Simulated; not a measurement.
# Single-point calculation of Pd

- system: Pd (P6₃/mmc, 2 atoms in the cell)
- method: DFT, LDA, PAW with the program's default frozen-core files, scalar-relativistic, spin-polarised

The structure derives from a Materials Project entry. It belongs to a series of runs on one base structure; here: collinear moments, PAW files. Figures and captions count atoms from 1; the log counts them from 0 in places.

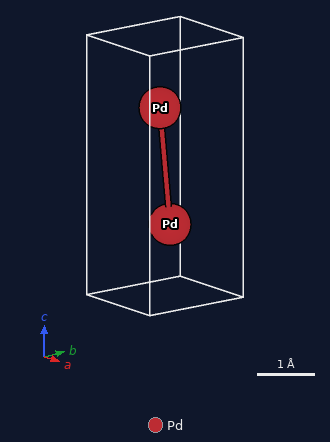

The input geometry (ball-and-stick view of the cell of the calculation, seen slightly off an axis).

## The input
```yaml
crystal:
  lattice:
    - [2.7836650458, 0.0, 0.0]
    - [-1.3918325229, 2.4107246453, 0.0]
    - [0.0, 0.0, 4.628893]
  atoms:
    - { symbol: Pd, position: [0.6666666667, 0.3333333333, 0.75], spin: 0.6 }
    - { symbol: Pd, position: [0.3333333333, 0.6666666667, 0.25], spin: 0.6 }
magnetization:
  spin_polarized: true
kpoints:
  mp_grid: { grid: [12, 12, 6] }
scf:
  occupations: { method: fermi_dirac, width: 0.05 }
  lower_state_search: "off"
hamiltonian:
  xc: lda
  pseudopotentials: { kind: paw }
output:
  forces: true
  stress: true
  eigenvalues: true
```

Hardware: 2 threads of Arm Neoverse V1, 24 GiB of memory available, shared host.

Launch command:
```bash
dft run input.yaml --threads 2 --pin off --max-ram 3072MiB --backend cpu --events-out ev --progress --plain --runs-dir out
```

## Log
```
Engine: dft, aarch64-unknown-linux-gnu
Pseudopotentials: kind: paw
Pseudopotential: Pd, paw, valence charge 18, recommended cutoff 420 eV (normal), Pd.paw
Functional definition: SPW92
  exchange = slater_x
  correlation = pw_c
Crystal: 2 atoms, lattice volume = 31.063 Å³
Basis set: ecut = 420 eV, 591 PW (Γ)
Bands: 23, of which v1, the nominal top of the filled ones, is band 18 counted from 1 (17 counted from 0)
Symmetry: 24 space group operations
Space group: P63/mmc (ITA 194), of the structure as read, at distance tolerance 3.1e-5 Å
Magnetic group: BNS 194.263 (UNI 1493), of the structure as read, at distance tolerance 3.1e-5 Å
k-points: 76 of 864
Non-local potential: Pd, projectors of the file, l = 0: 2, l = 1: 2, l = 2: 2, l = 3: 1
PAW form: soft (Blöchl's): semilocal exchange-correlation on the pseudo side does not see the compensation charge
PAW frozen core: Pd, regenerated for the run's functional, and the local potential with it (the file was generated under x = pbe(κ = 0.804, μ = 0.2195149727645171), c = pbe(β = 0.06672455060314922))
PAW one-centre angular grid: Pd, 590 points (default); XC on 64 Gauss nodes
Initial density: superposition of atomic densities (chi_scale 0.1, normalization cell)
Starting moments: Σ|m| = 1.2 μB on 2 of 2 sites
Initial wavefunctions: pseudopotential atomic-orbital guess
Functional: x = slater, c = lda
SCF iter   1: F=—  HF=-13691.544239 eV  |F-HF|=—  |Δ(HF+E_count)|=         —  Δρ=9.45e-2 (↑9.45e-2 ↓7.76e-2)  dr2=9.35e0  dr2_m=4.45e-2  M=0.870 μB ∫|m|=0.885 μB  β_m=0.30  ethr=3.10e-3  ⟨swp⟩=5.2  Hψ=14768  notcnv=0
preconditioner: auto → Kerker (q_TF=auto, 2.796 Å⁻¹)  [metal: Δε(μ)=0.003 eV  Ē_g=9.846 eV  σ=0.050 eV  W_gap=0.01  n_scr=10 (ndim 8)  ℏωp=29.8 eV  f_vac=0.000  D(μ)=3.84/eV (n_scr^D=54)]
spin=Collinear: Kerker preconditioning applied to the charge; magnetization (m = ρ↑ − ρ↓) channel mixes plain (no charge-response kernel on spin).
SCF iter   2: F=—  HF=-13689.797599 eV  |F-HF|=—  |Δ(HF+E_count)|=    1.75e0  Δρ=5.39e-2 (↑5.39e-2 ↓4.36e-2)  dr2=2.97e0  dr2_m=2.43e-2  M=0.838 μB ∫|m|=0.862 μB  β_m=0.30  ethr=3.10e-3  ⟨swp⟩=2.2  Hψ=6994  notcnv=0  defer=48
SCF iter   3: F=—  HF=-13688.989883 eV  |F-HF|=—  |Δ(HF+E_count)|=   8.08e-1  Δρ=1.95e-2 (↑1.40e-2 ↓1.95e-2)  dr2=1.21e-1  dr2_m=1.23e-2  M=0.823 μB ∫|m|=0.848 μB  β_m=0.30  ethr=3.10e-3  ⟨swp⟩=2.2  Hψ=6093  notcnv=0  defer=48
SCF iter   4: F=—  HF=-13688.970540 eV  |F-HF|=—  |Δ(HF+E_count)|=   1.93e-2  Δρ=6.40e-3 (↑6.40e-3 ↓5.07e-3)  dr2=5.08e-3  dr2_m=8.03e-3  M=0.803 μB ∫|m|=0.829 μB  β_m=0.30  ethr=3.35e-4  ⟨swp⟩=2.0  Hψ=7839  notcnv=0  defer=62
SCF iter   5: F=—  HF=-13688.971077 eV  |F-HF|=—  |Δ(HF+E_count)|=   5.36e-4  Δρ=4.58e-3 (↑4.58e-3 ↓4.53e-3)  dr2=1.27e-3  dr2_m=5.13e-3  M=0.788 μB ∫|m|=0.814 μB  β_m=0.30  ethr=1.41e-5  ⟨swp⟩=2.3  Hψ=4633  notcnv=0  defer=62
SCF iter   6: F=—  HF=-13688.971038 eV  |F-HF|=—  |Δ(HF+E_count)|=   3.92e-5  Δρ=3.47e-3 (↑3.47e-3 ↓3.42e-3)  dr2=4.38e-5  dr2_m=3.35e-3  M=0.775 μB ∫|m|=0.801 μB  β_m=0.30  ethr=3.53e-6  ⟨swp⟩=2.5  Hψ=5162  notcnv=0  defer=62
SCF iter   7: F=—  HF=-13688.971432 eV  |F-HF|=—  |Δ(HF+E_count)|=   3.94e-4  Δρ=2.88e-3 (↑2.88e-3 ↓2.78e-3)  dr2=3.14e-5  dr2_m=2.26e-3  M=0.764 μB ∫|m|=0.790 μB  β_m=0.30  ethr=1.22e-7  ⟨swp⟩=2.0  Hψ=4861  notcnv=0  defer=62
SCF iter   8: F=—  HF=-13688.971670 eV  |F-HF|=—  |Δ(HF+E_count)|=   2.38e-4  Δρ=2.35e-3 (↑2.33e-3 ↓2.35e-3)  dr2=1.31e-6  dr2_m=1.56e-3  M=0.754 μB ∫|m|=0.780 μB  β_m=0.30  ethr=8.72e-8  ⟨swp⟩=2.4  Hψ=6127  notcnv=0  defer=62
Mixer restart at iter 8: flushing history
spin-set hold released at iteration 8 (site moments contracting): the magnetisation degrees of freedom join the quasi-Newton model from the next iteration; the mixer history was flushed
SCF iter   9: F=—  HF=-13688.971862 eV  |F-HF|=—  |Δ(HF+E_count)|=   1.92e-4  Δρ=2.00e-3 (↑1.96e-3 ↓2.00e-3)  dr2=1.15e-6  dr2_m=1.11e-3  M=0.744 μB ∫|m|=0.770 μB  β_m=0.42  ethr=3.65e-9  ⟨swp⟩=2.0  Hψ=6031  notcnv=0  defer=62
SCF iter  10: F=—  HF=-13688.972289 eV  |F-HF|=—  |Δ(HF+E_count)|=   4.28e-4  Δρ=9.42e-4 (↑9.42e-4 ↓9.19e-4)  dr2=6.68e-7  dr2_m=2.46e-4  M=0.710 μB ∫|m|=0.734 μB  β_m=0.82  ethr=3.18e-9  ⟨swp⟩=3.1  Hψ=7173  notcnv=0  defer=62
SCF iter  11: F=—  HF=-13688.972463 eV  |F-HF|=—  |Δ(HF+E_count)|=   1.73e-4  Δρ=1.78e-4 (↑1.08e-4 ↓1.78e-4)  dr2=2.00e-6  dr2_m=5.55e-6  M=0.667 μB ∫|m|=0.688 μB  β_m=0.87  ethr=1.86e-9  ⟨swp⟩=3.0  Hψ=7642  notcnv=0  defer=62
SCF iter  12: F=—  HF=-13688.972468 eV  |F-HF|=—  |Δ(HF+E_count)|=   5.57e-6  Δρ=4.87e-5 (↑4.87e-5 ↓2.10e-5)  dr2=8.64e-7  dr2_m=1.48e-7  M=0.659 μB ∫|m|=0.679 μB  β_m=0.77  ethr=1.86e-9  ⟨swp⟩=2.3  Hψ=6593  notcnv=0  defer=62
iter 13 did not close the SCF: its close was put off for a magnetic moment that had not settled (scf_convergence_deferred on its scf_iter line)
SCF iter  13: F=-13688.972468 eV  HF=-13688.972468 eV  |F-HF|=6.15e-10  |Δ(HF+E_count)|=   1.15e-7  Δρ=7.92e-6 (↑3.39e-6 ↓7.92e-6)  dr2=7.66e-9  dr2_m=6.07e-9  M=0.657 μB ∫|m|=0.678 μB  β_m=0.88  ethr=2.78e-10  ⟨swp⟩=4.0  Hψ=13508  notcnv=0
SCF iter  14: F=-13688.972468 eV  HF=-13688.972468 eV  |F-HF|=1.49e-10  |Δ(HF+E_count)|=   2.75e-9  Δρ=8.38e-7 (↑6.25e-7 ↓8.38e-7)  dr2=4.20e-10  dr2_m=5.05e-11  M=0.657 μB ∫|m|=0.677 μB  ethr=2.13e-11  ⟨swp⟩=1.4  Hψ=9675  notcnv=0
SCF 1 converged in 14 iterations: F = -13688.972468 eV  dr2 = 4.20e-10
  greatest PAW one-centre occupation: 0.998 electrons in one spin orbital (limit 2), on the Pd atom at site 1 (counted from 0), in its partial waves of l = 0
```

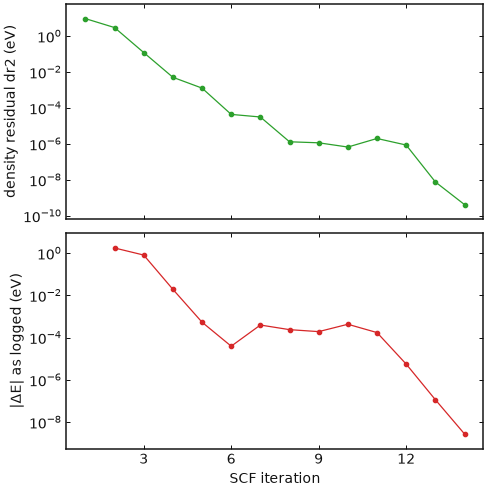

Convergence of the self-consistent field: density residual dr2 and size of the energy change against the SCF iteration. The residual comes down, with one marked jump up, by a factor of about 3, at step 11.

```
SCF converged after 14 iterations
Magnetization: 0.6570 μB (18.3285 up, 17.6715 down)
Absolute magnetization: 0.6774 μB (∫|ρ↑−ρ↓|, with the PAW one-centre terms)
Spin contamination: 0.0009 ħ² per cell (⟨S²⟩ above its minimum at these occupations)
Per-site moments (μB) at R_I (Å): [(0.33172255394647876, 1.1482618313949833), (0.33172255394647854, 1.1482618313949833)]
Free energy (F): -13688.972468 eV
Harris-Foulkes:  -13688.972468 eV  (|F-HF|=1.49e-10)
Internal energy: -13688.934241 eV  (E = F + TS)
E sigma→0 (E₀):  -13688.953355 eV
Entropy (-TS):   -0.038227 eV (-19.114 meV/atom)
Fermi energy:    18.141221 eV
--- Per-component energies (eV) ---
  E_band       = -325.900091
  E_kinetic    = 1024.093600
  E_local      = -3649.462794  (includes V_loc(G=0)·N_el)
  E_nonlocal   = 446.105702
  E_hartree    = 1468.810146
  E_xc         = -334.005305
  E_vxc        = -420.892122  (∫ρ·V_xc dr)
  E_paw        = -7245.365029  (= ΣΔE_a)
  E_vpaw       = -663.365015  (= ΣTr[D̂ρ^β])
  E_aug_tail   = 0.000422  (compensation charges beyond the density's cutoff)
  E_ewald      = -5400.472451
  E_core_change = 1.361468  (= ΣΔE_core)
  E_smearing   = -0.038227  (= −TS)
  E_closure    = 0.000000  (closes the sum)
  Σ components = -13688.972468   (vs F -13688.972468, Δ=0.00e0)
--- Forces (eV/Å), atoms counted from 1 ---
  atom   1  Pd    -0.00000000    -0.00000000     0.00000000
  atom   2  Pd    -0.00000000     0.00000000     0.00000000
  max |Σ_I F_I| component: 1.39e-17 eV/Å
--- Stress (GPa, compression-positive) ---
      -15.606746       0.000000       0.000000
        0.000000     -15.606746       0.000000
        0.000000       0.000000     -15.093355
  P = ⅓ Tr σ = -15.4356 GPa (-154.356 kbar)
--- Band table (eV; the first three rows and the last of 152) ---
  k-point 0 ↑: bands = ["-65.8245", "-65.7847", "-31.7158", "-31.4708", "-31.4708", "-31.4262", "-31.4262", "-31.3903", "11.2137", "13.0547", "15.2659", "15.4730", "15.4730", "15.7997", "15.7997", "16.4497", "16.4497", "17.7906", "17.7906", "18.9888", "24.5691", "35.0337", "36.5397"]
  k-point 1 ↑: bands = ["-65.8218", "-65.7874", "-31.6943", "-31.4679", "-31.4679", "-31.4292", "-31.4292", "-31.4125", "11.4463", "13.0899", "15.2068", "15.4225", "15.4225", "15.7296", "15.7296", "16.6179", "16.6179", "17.7588", "17.7588", "17.9959", "25.9287", "34.6237", "36.7215"]
  k-point 2 ↑: bands = ["-65.8146", "-65.7947", "-31.6355", "-31.4727", "-31.4597", "-31.4597", "-31.4374", "-31.4374", "12.0784", "13.1108", "15.1139", "15.3777", "15.3777", "15.5726", "15.5726", "16.3767", "16.9820", "16.9820", "17.6274", "17.6274", "28.6766", "33.8217", "35.9562"]
  k-point 75 ↓: bands = ["-65.5155", "-65.5155", "-31.4339", "-31.4339", "-31.3851", "-31.3851", "-31.2144", "-31.2144", "14.3986", "14.3986", "14.8250", "14.8250", "15.6030", "15.6030", "16.5421", "16.5421", "18.0742", "18.0742", "24.8785", "24.8785", "26.6389", "26.6389", "27.0405"]
```

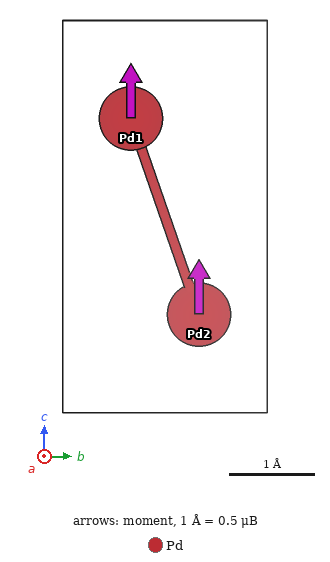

Magnetic moments of the sites as pink arrows (ball-and-stick view of the cell of the calculation, along the a axis; atoms are numbered from 1 in the order of the input); small moments hardly show. The run is collinear, so the axis drawn is arbitrary. Site moments: Pd1, Pd2 (0.33 μB). They are counted near the atoms and needn't add up to the moment of the cell.

## Key numbers

| quantity | value |
| --- | --- |
| outcome | converged |
| space group (tolerance 0.01 Å) | P6₃/mmc (194) |
| electrons treated | 36 |
| free energy | −13688.9725 eV |
| Fermi energy | 18.141 eV |
| net moment of the cell | 0.66 μB |
| integrated absolute moment | 0.68 μB |
| pressure | −15.44 GPa |
| largest force (length of the vector) | under 0.001 eV/Å |
| wall time | 4.5 s (CPU time 8.6 s) |
| peak memory | 0.33 GiB |

## Remarks

The cell is under a tension of 15.4 GPa at this level, so it is not at its equilibrium volume.
